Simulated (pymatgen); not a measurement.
# What a change of the lattice constants does to the lines of GeSe₂

GeSe₂, tetragonal, space group I4̄2d (No. 122), with a = 5.937 Å and c = 9.571 Å (computed by DFT). Kinematic patterns for X-rays of 0.7749 Å, computed for this cell and for copies with all axes scaled by −1.0 % and +1.0 %.

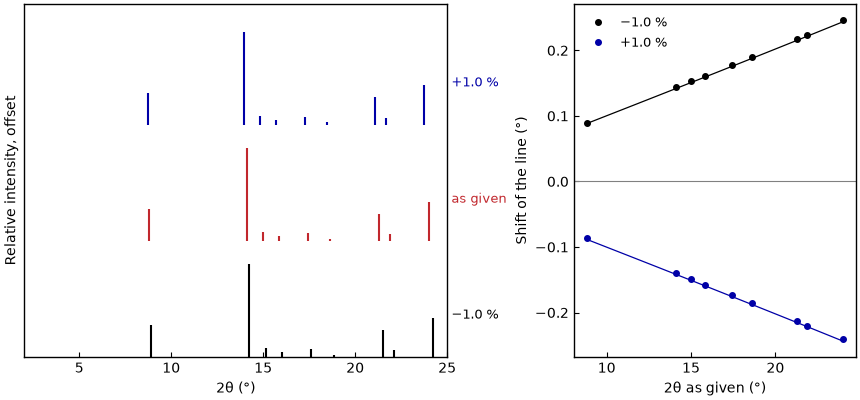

When every axis shrinks by 1.0 %, (101) at 8.81° moves by 0.09° and (204) at 24.01° by 0.25°. Differentiating Bragg's law gives Δ(2θ) = −2 tan θ · Δd/d (the curves on the right), so the same strain shifts lines at high angles most. That's why lattice constants are best taken from them. The structure is taken as given: this run doesn't tell whether it is the form that the compound takes at room conditions.

Run times and hardware (pymatgen, X-ray powder pattern, GeSe2): 3 runs, 1.4 s each, on 1 thread of Arm Neoverse V1, shared host.
